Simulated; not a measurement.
**Cost against accuracy in the optics of GeF4 (model structure)**

Settings are changed, step by step, from a base run on GeF4 (model structure). The cell was made here by substitution or stacking, whether or not such a phase is known.

Main program and level: unnamed code; DFT, PBE, plane-wave PAW, default files, scalar-relativistic, independent-particle optical response without local fields.

**1. The structure**

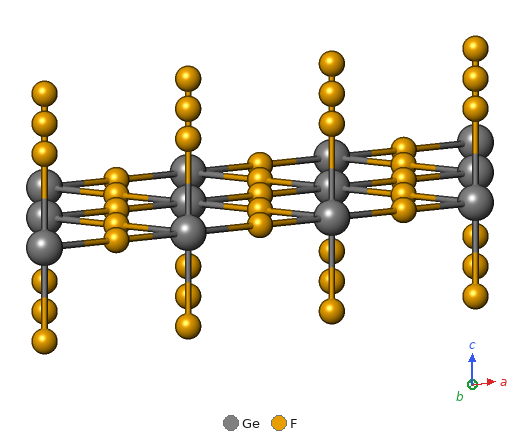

The cell as given, nearly edge on (germanium grey, fluorine orange). 3×2×1 cells are drawn. Some periodic images of atoms are drawn too.

The cell holds 5 atoms: 1 Ge and 4 F. Cell: a = 3.861 Å, b = 5.461 Å, c = 30.967 Å, α = 90.0°, β = 90.0°, γ = 45.0°. All Sn replaced by Ge in a single layer of SnF4. Vacuum lies along c. The height across the vacuum is the one that the program set for its solve, not the one typed.

**2. Relaxation**

The structure was built or cut out here, so it is relaxed before any spectrum is computed.

This step: DFT, PBE, plane-wave PAW, default files, scalar-relativistic, relaxation.

input.yaml reads:

```yaml
crystal:
  lattice:
    - [3.86129428, 0.0, 0.0]
    - [3.86129428, 3.86129428, 0.0]
    - [0.0, 0.0, 19.75882]
  atoms:
    - { symbol: Ge, position: [0.0, 0.0, 0.5] }
    - { symbol: F, position: [0.5, 0.5, 0.5] }
    - { symbol: F, position: [0.5, 0.0, 0.5] }
    - { symbol: F, position: [0.0, 0.0, 0.59068561] }
    - { symbol: F, position: [0.0, 0.0, 0.40931439] }
  periodic: [true, true, false]
kpoints:
  mp_grid: { grid: [10, 10, 1] }
scf:
  occupations: { method: fermi_dirac, width: 0.05 }
hamiltonian:
  xc: pbe
  pseudopotentials: { kind: paw }
output:
  forces: true
  stress: true
relax:
  f_tol: 0.02
  max_steps: 50
  cell: {}
```

Run with:

```console
$ dft run input.yaml --threads 4 --pin off --max-ram 8192MiB --backend cpu --events-out ev --progress --plain --runs-dir out
```

Numbers of over 12 decimals in the logs are rounded to 6 here.

The log of the run:

```text
[...]
cell:  # Å, volume = 457.5537 Å³
    - [3.843872, 0, 0.0]
    - [3.843872, 3.843872, 0.0]
    - [0.0, 0.0, 30.967363]
  atoms:
    - { symbol: Ge, position: [0, 0, 0.319027] }
    - { symbol: F, position: [0.5, 0.5, 0.319027] }
    - { symbol: F, position: [0.5, 0, 0.319027] }
    - { symbol: F, position: [0, 0, 0.374387] }
    - { symbol: F, position: [0, 0, 0.263666] }
[key lines of the parts left out:]
SCF converged after 7 iterations
Free energy (F): -7528.724501 eV
Fermi energy:    -8.375528 eV
P = ½ c Tr σ = -0.0312 N/m
```

It took 15 s on 4 threads of Intel Xeon Platinum 8375C at 2.90GHz (Ice Lake), shared host; peak memory 0.9 GiB; 56 s of CPU time.

With the open boundary the program solves in a cell lengthened to 31.0 Å along the normal; volumes below are of that cell.

Relaxation path:

```
step  energy less that of the first step (eV)  largest force component (eV/Å)  volume (Å³)
   1                                   0.0000                          1.8452       461.71
   2                                  -0.1205                          0.9931       459.09
   3                                  -0.1587                          0.2752       457.24
   4                                  -0.1610                          0.0109       457.55
  5*                                  -0.1582                          0.0104       457.55
```

Relaxation steps marked * repeat the geometry before them on a plane-wave basis chosen anew for their cell, so energy and pressure can jump there.

The run keeps the 16 symmetry operations that it works with, so distortions that break them were not tested.

```
cell as run  before  after  change
      a (Å)   3.861  3.844  -0.5 %
      b (Å)   5.461  5.436  -0.5 %
```

The atoms that moved most (Å, along periodic axes as changes of fractional coordinates times the final cell, across vacuum about the mean position):

```
atom     dx     dy      dz  length
  F5  0.000  0.000   0.077   0.077
  F4  0.000  0.000  -0.077   0.077
```

The relaxation ends with a largest force component of 0.010 eV/Å.

**3. Spectrum**

The spectrum is a sum over vertical transitions between filled and empty bands at the fixed density, so many empty bands are needed.

This step: DFT, PBE, plane-wave PAW, default files, scalar-relativistic, independent-particle optical response without local fields.

input.yaml reads:

```yaml
crystal:
  lattice:
    - [3.8438722143, 0.0, 0.0]
    - [3.8438722143, 3.8438722143, 0.0]
    - [0.0, 0.0, 18.43]
  atoms:
    - { symbol: Ge, position: [0.0, 0.0, 0.5] }
    - { symbol: F, position: [0.5, 0.5, 0.5] }
    - { symbol: F, position: [0.5, 0.0, 0.5] }
    - { symbol: F, position: [0.0, 0.0, 0.5930203843] }
    - { symbol: F, position: [0.0, 0.0, 0.4069796157] }
kpoints:
  mp_grid: { grid: [10, 10, 1] }
scf:
  occupations: { method: fixed }
hamiltonian:
  xc: pbe
  pseudopotentials: { kind: paw }
output:
  optics:
    e_range: [0, 15]
    de: 0.05
    sigma: 0.1
    nscf_kmesh: { grid: [14, 14, 1] }
    bands: { spectra_wanted_up_to: 15 }
```

The log of the run:

```text
[...]
Crystal: 5 atoms, lattice volume = 272.310 Å³
Basis set: ecut = 420 eV, 5341 PW (Γ)
Bands: 26, of which v1, the nominal top of the filled ones, is band 21 counted from 1 (20 counted from 0)
[...]
k-points: 21 of 100
[...]
SCF 1 converged in 9 iterations: F = -7528.724794 eV  dr2 = 2.43e-12
[...]
SCF converged after 9 iterations
Free energy (F): -7528.724794 eV
[...]
Fermi energy:    -7.975093 eV
[...]
(head of the table of spectra)
# eps_inf(xx yy zz) = 1.328278 1.328278 1.374278
# eps_inf_bands = all
# eps_inf_summed_bands(xx yy zz) = 1.263989 1.263989 1.313028
# eps_inf_completed(xx yy zz) = 1.328278 1.328278 1.374278
# k_sum = mesh_cells
# eps2_relative_error = 0.0008
# eps_inf_relative_error = 0.0070
# f_sum_n_eff(xx yy zz) = 9.412910 9.412910 9.937684 of n_electrons = 42.000000
# f_sum_n_eff_momentum_only(xx yy zz) = 8.967137 8.967137 9.637980
# n_bands = 50
# n_bands_set_by = photon_energy
# valid_up_to_ev = 19.353103
# evaluated_top_ev = 46.450000
# all_electron_strengths = true
# band_completion = completed
# lanczos_steps = 10
# wanted_up_to_ev = 15.000000
# change_inside_cells = 0.0016 (estimated)
```

The job ended after 19 s (4 threads; peak memory 1.2 GiB).

This step gave:

| Property | Result |
| --- | --- |
| static polarisability along x | 0.4815 Å |
| onset (0.5 % absorbance, or the direct gap if higher) | 4.695 eV |
| strongest absorbance peak | 11.48 eV |
| peak absorbance | 6.449 % |
| least direct gap on the mesh | 4.677 eV |
| bands summed | 50 |
| spectra valid up to | 19.35 eV |
| program's estimate of the k-sum error in Im epsilon | 0.08 % |
| electrons in the f-sum | 9.413 |

The absorbance of the free sheet, E ∥ x or y has structure finer than the step of the table below, so its rows give means over 1 eV, whole bins alone (the curve runs from 0 to 15 eV). Peaks (eV: height): 8.2: 3.18, 10.8: 6.20, 11.5: 6.43, 12.2: 4.89, 13.5: 5.67.

Table of absorbance of the free sheet, E ∥ x or y by photon energy; means over each step:

```
photon energy (eV)  absorbance of the free sheet, E ∥ x or y (%)
                 4                                        1.5e-4
                 5                                         0.623
                 6                                          1.19
                 7                                          1.53
                 8                                          1.69
                 9                                         0.486
                10                                          2.35
                11                                          5.48
                12                                          4.58
                13                                          4.24
                14                                          3.84
```

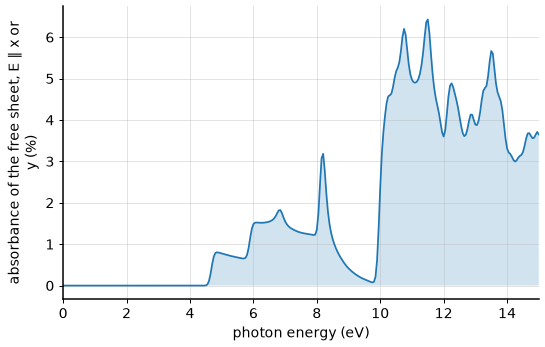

Absorbance of the free sheet, E ∥ x or y against photon energy.

**4. Open boundary along the normal**

A sheet's results per area should not hang on the cell's height; this step tests that.

input.yaml, as its differences from that of step 3:

```diff
@@ -11,2 +11,3 @@
     - { symbol: F, position: [0.0, 0.0, 0.4069796157] }
+  periodic: [true, true, false]
 kpoints:
```

The log of the run:

```text
[...]
Crystal: 5 atoms, lattice volume = 452.975 Å³
Basis set: ecut = 420 eV, 8919 PW (Γ)
Bands: 26, of which v1, the nominal top of the filled ones, is band 21 counted from 1 (20 counted from 0)
[...]
k-points: 21 of 100
[...]
SCF 1 converged in 10 iterations: F = -7528.724602 eV  dr2 = 1.17e-13
[...]
SCF converged after 10 iterations
Free energy (F): -7528.724602 eV
[...]
Fermi energy:    -10.635386 eV
[...]
(head of the table of spectra)
# eps_inf(xx yy zz) = 1.197375 1.197375 1.225082
# eps_inf_bands = all
# eps_inf_summed_bands(xx yy zz) = 1.157461 1.157461 1.186542
# eps_inf_completed(xx yy zz) = 1.197375 1.197375 1.225082
# k_sum = mesh_cells
# eps2_relative_error = 0.0008
# eps_inf_relative_error = 0.0072
# f_sum_n_eff(xx yy zz) = 9.199829 9.199829 9.656434 of n_electrons = 42.000000
# f_sum_n_eff_momentum_only(xx yy zz) = 8.804975 8.804975 9.409803
# n_bands = 58
# n_bands_set_by = photon_energy
# valid_up_to_ev = 18.574289
# evaluated_top_ev = 46.300000
# all_electron_strengths = true
# band_completion = completed
# lanczos_steps = 10
# wanted_up_to_ev = 15.000000
# change_inside_cells = 0.0010 (estimated)
```

Run time: 38 s. Hardware: 4 threads; peak memory 1.6 GiB.

Read-outs, printed or worked out from the files:

| Property | Result |
| --- | --- |
| onset (0.5 % absorbance, or the direct gap if higher) | 4.696 eV |
| strongest absorbance peak | 11.49 eV |
| peak absorbance | 6.505 % |
| bands summed | 58 |
| spectra valid up to | 18.57 eV |
| electrons in the f-sum | 9.200 |

The absorbance of the free sheet has structure finer than the step of the table below, so its rows give means over 1 eV, whole bins alone (the curve runs from 0 to 15 eV). Peaks (eV: height): base run 8.2: 3.18, 10.8: 6.20, 11.5: 6.43, 12.2: 4.89, 13.5: 5.67; open boundary along the normal 8.2: 3.18, 10.8: 6.19, 11.5: 6.49, 13.3: 5.17.

The runs together. Table of absorbance of the free sheet by photon energy; means over each step:

```
photon energy (eV)  base run (%)  open boundary along the normal (%)
                 4        1.5e-4                              1.5e-4
                 5         0.623                               0.623
                 6          1.19                                1.19
                 7          1.53                                1.53
                 8          1.69                                1.69
                 9         0.486                               0.486
                10          2.35                                2.35
                11          5.48                                5.47
                12          4.58                                4.54
                13          4.24                                4.35
                14          3.84                                3.89
```

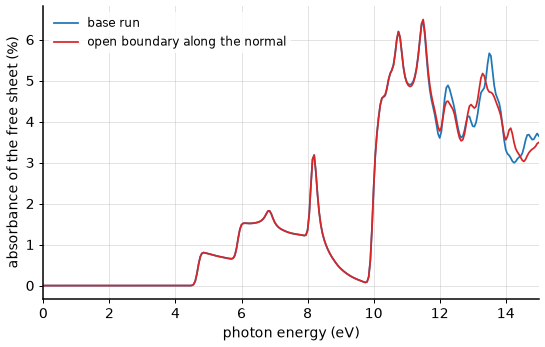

Absorbance of the free sheet against photon energy.

The static polarisability hardly moves (0.4815 to 0.4815 Å), the least direct gap stays at 4.68 eV, the onset stays at 4.70 eV and the strongest peak stays at 11.5 eV, at 2.0 times the base run's time.

**5. Coarser mesh, 8×8×1**

A change of the response mesh tests the sum over the zone.

input.yaml, as its differences from that of step 4:

```diff
@@ -11,3 +11,2 @@
     - { symbol: F, position: [0.0, 0.0, 0.4069796157] }
-  periodic: [true, true, false]
 kpoints:
@@ -24,3 +23,3 @@
     sigma: 0.1
-    nscf_kmesh: { grid: [14, 14, 1] }
+    nscf_kmesh: { grid: [8, 8, 1] }
     bands: { spectra_wanted_up_to: 15 }
```

The log of the run:

```text
[...]
Crystal: 5 atoms, lattice volume = 272.310 Å³
Basis set: ecut = 420 eV, 5341 PW (Γ)
Bands: 26, of which v1, the nominal top of the filled ones, is band 21 counted from 1 (20 counted from 0)
[...]
k-points: 21 of 100
[...]
SCF 1 converged in 9 iterations: F = -7528.724794 eV  dr2 = 2.43e-12
[...]
SCF converged after 9 iterations
Free energy (F): -7528.724794 eV
[...]
Fermi energy:    -7.975093 eV
[...]
(head of the table of spectra)
# eps_inf(xx yy zz) = 1.328416 1.328416 1.374419
# eps_inf_bands = all
# eps_inf_summed_bands(xx yy zz) = 1.263981 1.263981 1.313052
# eps_inf_completed(xx yy zz) = 1.328416 1.328416 1.374419
# k_sum = mesh_cells
# eps2_relative_error = 0.0010
# eps_inf_relative_error = 0.0088
# f_sum_n_eff(xx yy zz) = 9.415173 9.415173 9.941556 of n_electrons = 42.000000
# f_sum_n_eff_momentum_only(xx yy zz) = 8.968832 8.968832 9.644613
# n_bands = 50
# n_bands_set_by = photon_energy
# valid_up_to_ev = 19.354346
# evaluated_top_ev = 46.450000
# all_electron_strengths = true
# band_completion = completed
# lanczos_steps = 11
# wanted_up_to_ev = 15.000000
# change_inside_cells = 0.0027 (estimated)
```

Wall time 12 s (4 threads); peak memory 0.98 GiB; 44 s of CPU time.

This step gave:

```
static polarisability along x                         : 0.4817 Å
onset (0.5 % absorbance, or the direct gap if higher) : 4.695 eV
strongest absorbance peak                             : 11.48 eV
peak absorbance                                       : 6.452 %
bands summed                                          : 50
spectra valid up to                                   : 19.35 eV
program's estimate of the k-sum error in Im epsilon   : 0.1 %
electrons in the f-sum                                : 9.415
```

The absorbance of the free sheet has structure finer than the step of the table below, so its rows give means over 1 eV, whole bins alone (the curve runs from 0 to 15 eV). Peaks (eV: height): base run 8.2: 3.18, 10.8: 6.20, 11.5: 6.43, 12.2: 4.89, 13.5: 5.67; coarser mesh, 8×8×1 8.2: 3.18, 10.8: 6.20, 11.5: 6.43, 12.2: 4.89, 13.5: 5.67.

The runs together. The absorbance of the free sheet by photon energy; means over each step:

```
photon energy (eV)  base run (%)  coarser mesh, 8×8×1 (%)
                 4        1.5e-4                   1.5e-4
                 5         0.623                    0.623
                 6          1.19                     1.19
                 7          1.53                     1.52
                 8          1.69                     1.69
                 9         0.486                    0.486
                10          2.35                     2.35
                11          5.48                     5.48
                12          4.58                     4.58
                13          4.24                     4.24
                14          3.84                     3.84
```

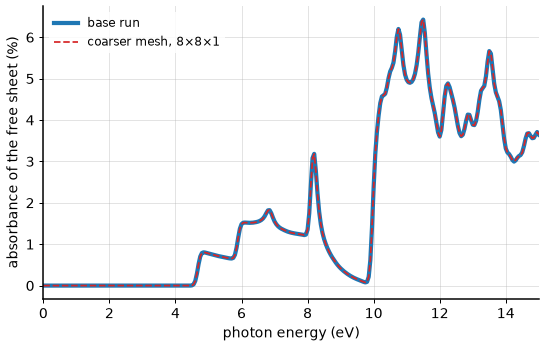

Absorbance of the free sheet against photon energy.

The static polarisability hardly moves (0.4815 to 0.4817 Å), the least direct gap stays at 4.68 eV, the onset stays at 4.70 eV and the strongest peak stays at 11.5 eV, in 60 % of the base run's time.

**6. Cost and result**

Times are for 4 threads of Intel Xeon Platinum 8375C at 2.90GHz (Ice Lake), shared host. Results by setting:

```
no.                             run  static polarisability along x (Å)  strongest absorbance peak (eV)  onset (0.5 % absorbance, or the direct gap if higher) (eV)  least direct gap on the mesh (eV)  time  memory (GiB)
  1                        spectrum                             0.4815                           11.48                                                       4.695                              4.677  19 s           1.2
  2  open boundary along the normal                             0.4815                           11.49                                                       4.696                              4.677  38 s           1.6
  3             coarser mesh, 8×8×1                             0.4817                           11.48                                                       4.695                              4.677  12 s          0.98
```

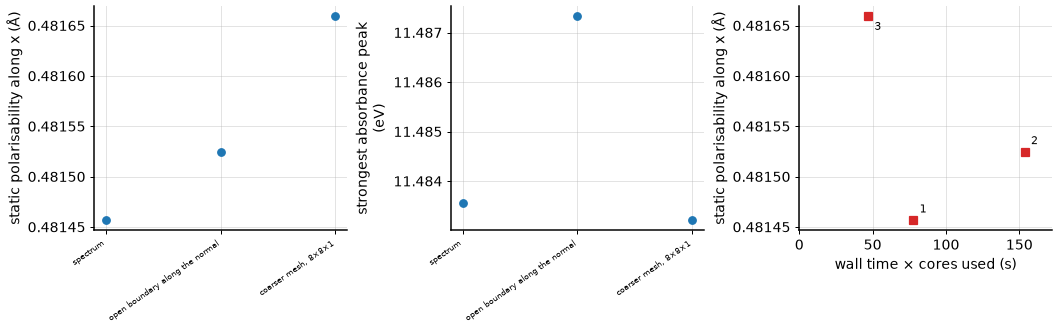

The series as plots; the last panel sets the first result against cost, with the runs numbered as in the table.

**7. Results**

```
static polarisability along x                         : 0.481 Å
onset (0.5 % absorbance, or the direct gap if higher) : 4.70 eV
strongest absorbance peak                             : 11.5 eV
peak absorbance                                       : 6.45 %
```

In words: The static polarisability changes by under 1 % in “coarser mesh, 8×8×1” and “open boundary along the normal”. In the base run the highest peak of the absorbance is 6.4 % of normally incident light, at 11.48 eV (E ∥ x, up to 15 eV). Excitons and phonon-assisted transitions are missing, and so are local fields; PBE gaps are as a rule too small, which pulls the onset down and the polarisability up. In the base run ε includes the program's bounded estimate of what the bands above those summed add. In the base run the cell is 18.4 Å high, and the in-plane polarisability is (ε − 1) times that height over 4π; a run in another cell uses its own height.

[Logs are printed without paths, hosts, clocks, repeated set-up lines and the standing remarks that a program may print on its own settings, such as how far it seeks lower states.]

[Hosts, paths, dates, database ids (printed as entryN), source tags and the programs' standing remarks are cut or masked in the printed files.]
